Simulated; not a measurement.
# Cost against accuracy in the optics of Al2Se3 (model structure), part 2 of 2

How far do the settings move the optical read-outs of Al2Se3 (model structure)? The structure is a model built here, which may or may not match a known phase.

DFT, PBE, plane-wave PAW, default files, scalar-relativistic, independent-particle optical response without local fields.

So far. Step 4 (Settings drawn wide): The static polarisability stays at 6.53 Å, the least direct gap stays at 1.30 eV, the onset stays at 1.30 eV and the strongest peak stays at 5.80 eV, at about the same cost. Step 5 (Coarser mesh, 8×8×1): The static polarisability stays at 6.53 Å, the least direct gap stays at 1.30 eV, the onset stays at 1.30 eV and the strongest peak stays at 5.80 eV, in 68 % of the base run's time.

## 7. Scissors of 0.5 eV (continued)

The absorbance of the free sheet has structure finer than the step of the table below, so its rows give means over 1 eV, whole bins alone (the curve runs from 0 to 15 eV). Peaks (eV: height): base run 5.0: 27.7, 5.8: 30.6, 7.0: 26.5; scissors of 0.5 eV 5.5: 29.4, 6.3: 32.2, 7.5: 27.7.

The runs together. Absorbance of the free sheet against photon energy; means over each step:

```csv
photon energy (eV),base run (%),scissors of 0.5 eV (%)
1,0.391,0
2,1.17,1.25
3,9.57,4.06
4,16.5,16.0
5,23.6,21.7
6,23.5,26.7
7,22.7,24.0
8,16.2,20.3
9,11.0,14.0
10,8.90,9.89
11,6.40,8.34
12,4.70,5.62
13,4.50,4.72
14,3.87,4.21
```

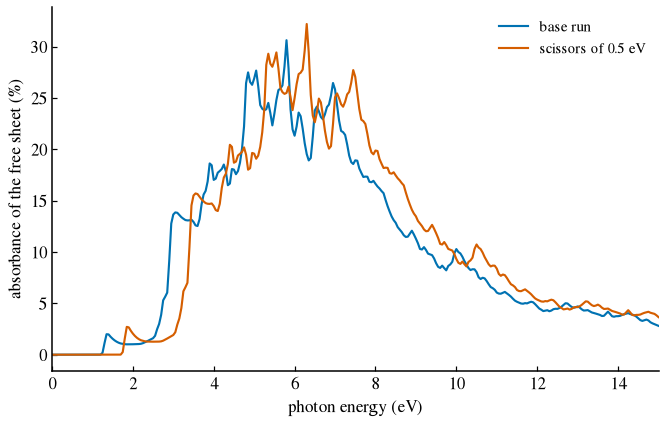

Absorbance of the free sheet against photon energy.

The static polarisability goes from 6.53 to 5.84 Å, the least direct gap goes from 1.30 to 1.80 eV, the onset goes from 1.30 to 1.80 eV and the strongest peak goes from 5.80 to 6.30 eV, at about the same cost.

## 8. Uniaxial strain, x -2.0 %

How does the response follow a deformation of the cell?

File input.yaml:

```yaml
crystal:
  lattice:
    - [3.6213252289, 0.0010002795, 0.0]
    - [1.8098127758, 3.2007207278, 0.0]
    - [0.0, 0.0, 21.02]
  atoms:
    - { symbol: Se, position: [0.6660268727, 0.6664961339, 0.6432021758] }
    - { symbol: Se, position: [0.9991905393, 0.9997981541, 0.3567978242] }
    - { symbol: Se, position: [0.332608706, 0.333147144, 0.5] }
    - { symbol: Al, position: [-0.0006358168, -0.0001612873, 0.5846648718] }
    - { symbol: Al, position: [0.6658532288, 0.6664555753, 0.4153351282] }
kpoints:
  mp_grid: { grid: [8, 8, 1] }
scf:
  occupations: { method: fixed }
hamiltonian:
  xc: pbe
  pseudopotentials: { kind: paw }
output:
  optics:
    e_range: [0, 15]
    de: 0.05
    sigma: 0.05
    nscf_kmesh: { grid: [12, 12, 1] }
    bands: { spectra_wanted_up_to: 15 }
```

Command:

```bash
$ dft run input.yaml --threads 4 --pin off --max-ram 8192MiB --backend cpu --events-out ev --progress --plain --runs-dir out
```

Numbers of over 12 decimals in the logs are rounded to 6 here.

Output:

```text
[...]
Crystal: 5 atoms, lattice volume = 243.602 Å³
Basis set: ecut = 420 eV, 4747 PW (Γ)
Bands: 33, of which v1, the nominal top of the filled ones, is band 27 counted from 1 (26 counted from 0)
[...]
k-points: 34 of 64
[...]
SCF 1 converged in 10 iterations: F = -17486.141337 eV  dr2 = 9.73e-13
[...]
SCF converged after 10 iterations
Free energy (F): -17486.141337 eV
[...]
Fermi energy:    -0.205376 eV
[...]
(head of the table of spectra)
# eps_inf(xx yy zz) = 4.882747 4.884929 4.311745
# eps_inf_bands = all
# eps_inf_summed_bands(xx yy zz) = 4.866992 4.869079 4.295544
# eps_inf_completed(xx yy zz) = 4.882747 4.884929 4.311745
# k_sum = mesh_cells
# eps2_relative_error = 0.0008
# eps_inf_relative_error = 0.0037
# f_sum_n_eff(xx yy zz) = 23.593062 23.585563 23.500195 of n_electrons = 54.000000
# f_sum_n_eff_momentum_only(xx yy zz) = 23.799710 23.810120 23.729713
# n_bands = 81
# n_bands_set_by = photon_energy
# valid_up_to_ev = 21.073117
# evaluated_top_ev = 69.700000
# all_electron_strengths = true
# band_completion = completed
# lanczos_steps = 8
# wanted_up_to_ev = 15.000000
# change_inside_cells = 0.0004 (estimated)
```

It took 50 s on 4 threads of AMD EPYC 9R14 (Zen 4), shared host; peak memory 2.1 GiB; 3.3 min of CPU time.

This step gave:

```
static polarisability along x                         : 6.495 Å
onset (0.5 % absorbance, or the direct gap if higher) : 1.295 eV
strongest absorbance peak                             : 6.822 eV
peak absorbance                                       : 27.93 %
least direct gap on the mesh                          : 1.295 eV
bands summed                                          : 81
spectra valid up to                                   : 21.07 eV
program's estimate of the k-sum error in Im epsilon   : 0.08 %
electrons in the f-sum                                : 23.59
```

The atoms keep their fractional positions in the strained cell; they aren't relaxed.

The static polarisability goes from 6.53 to 6.49 Å, the least direct gap goes from 1.30 to 1.29 eV, the onset goes from 1.30 to 1.29 eV and the strongest peak, at 5.80 eV before, now lies at 6.82 eV (another peak of like height takes the lead), at about the same cost.

## 9. The ladder

Missteps, static runs and runs along another axis are left out of this table.

Times are for 4 threads of AMD EPYC 9R14 (Zen 4), shared host. Results by setting:

```csv
no.,run,"onset (0.5 % absorbance, or the direct gap if higher) (eV)",static polarisability along x (Å),strongest absorbance peak (eV),time,memory (GiB)
1,spectrum,1.299,6.530,5.799,62 s,2.1
2,settings drawn wide,1.299,6.530,5.799,57 s,2.1
3,"coarser mesh, 8×8×1",1.299,6.530,5.800,42 s,1.5
4,scissors of 0.5 eV,1.799,5.841,6.299,59 s,2.1
5,"uniaxial strain, x -2.0 %",1.295,6.495,6.822,50 s,2.1
```

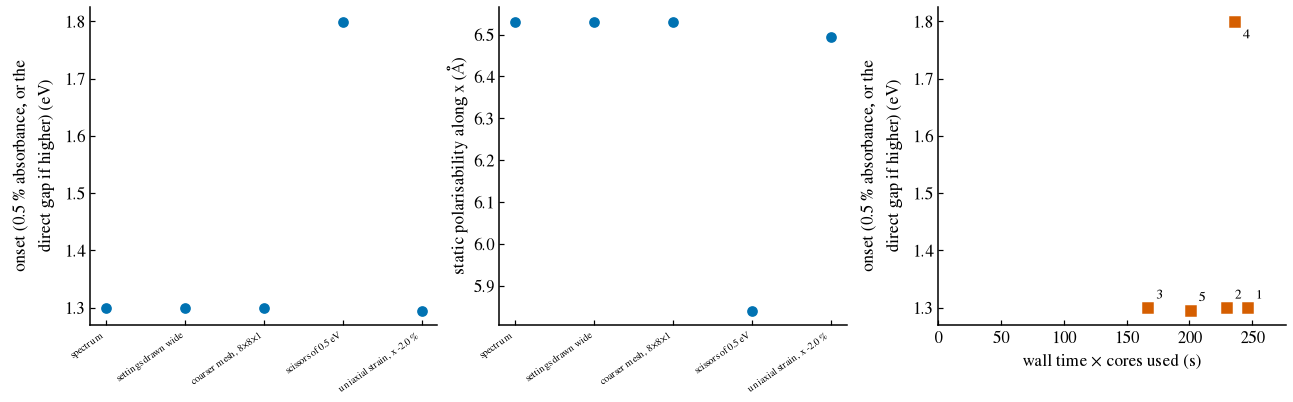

The series as plots; the last panel sets the first result against cost, with the runs numbered as in the table.

## 10. Outcome

```yaml
static_polarisability_along_x: 6.53 Å
onset_0p5_absorbance_or_the_direct_gap_if_higher: 1.30 eV
strongest_absorbance_peak: 5.80 eV
peak_absorbance: 30.6 %
```

In words: The static polarisability, missteps apart, moves most in “scissors of 0.5 eV” (-11 %). It changes by under 1 % in “uniaxial strain, x -2.0 %”, “coarser mesh, 8×8×1” and “settings drawn wide”. In the base run the highest peak of the absorbance is 30.6 % of normally incident light, at 5.80 eV (E ∥ x, up to 15 eV). Across the runs of step 9 the onset (0.5 % absorbance, or the direct gap if higher) runs from 1.29 eV (uniaxial strain, x -2.0 %) to 1.80 eV (scissors of 0.5 eV). Excitons and phonon-assisted transitions are missing, and so are local fields; PBE gaps are as a rule too small, which pulls the onset down and the polarisability up. In the base run ε includes the program's bounded estimate of what the bands above those summed add. In the base run the cell is 21.0 Å high, and the in-plane polarisability is (ε − 1) times that height over 4π; a run in another cell uses its own height.

[Logs are printed without paths, hosts, clocks, repeated set-up lines and the standing remarks that a program may print on its own settings, such as how far it seeks lower states.]

[Hosts, paths, dates, database ids (printed as entryN), source tags and the programs' standing remarks are cut or masked in the printed files.]
